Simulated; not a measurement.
# Counting the atoms in a cell of AlHO₂

Bohmite (AlHO₂) (space group Cmc2₁, No. 36); a = 2.852 Å, b = 11.713 Å and c = 3.706 Å. The picture shows the structure after relaxing cell and atoms with PBEsol with D3(BJ) dispersion.

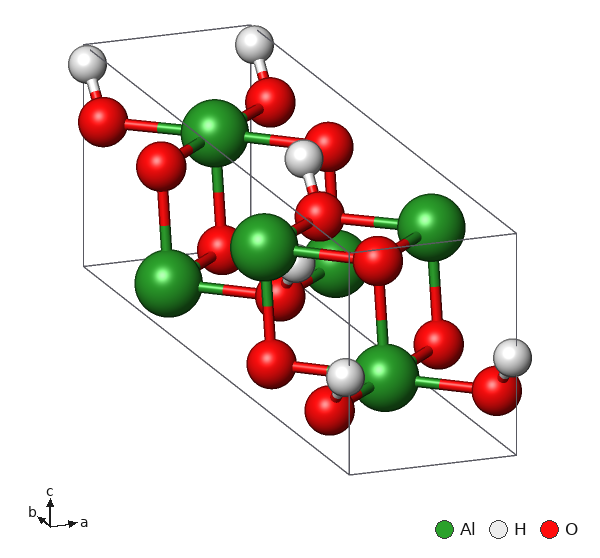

The picture shows more atoms than one cell owns: a corner is shared by eight cells, an edge by four and a face by two. That gives:

| element | place | drawn | share of each | atoms |
| --- | --- | --- | --- | --- |
| Al | on a face | 4 | 1/2 | 2 |
| Al | inside | 2 | 1 | 2 |
| H | on a face | 4 | 1/2 | 2 |
| H | inside | 2 | 1 | 2 |
| O | on a face | 8 | 1/2 | 4 |
| O | inside | 4 | 1 | 4 |

So the cell holds 4 Al, 4 H and 8 O, which is four formula units of AlHO₂.

Its volume is 123.82 Å³ and the atoms in it weigh 239.95 u, so the density is 239.95 × 1.6605 / 123.82 = 3.22 g/cm³.

Cost of the run (cell relaxation, PBEsol-D3(BJ), AlHO2, 8 atoms, k-mesh 6×6×5, cutoff 420 eV): 23 s of wall time on 4 threads of Arm Neoverse V1, shared host.
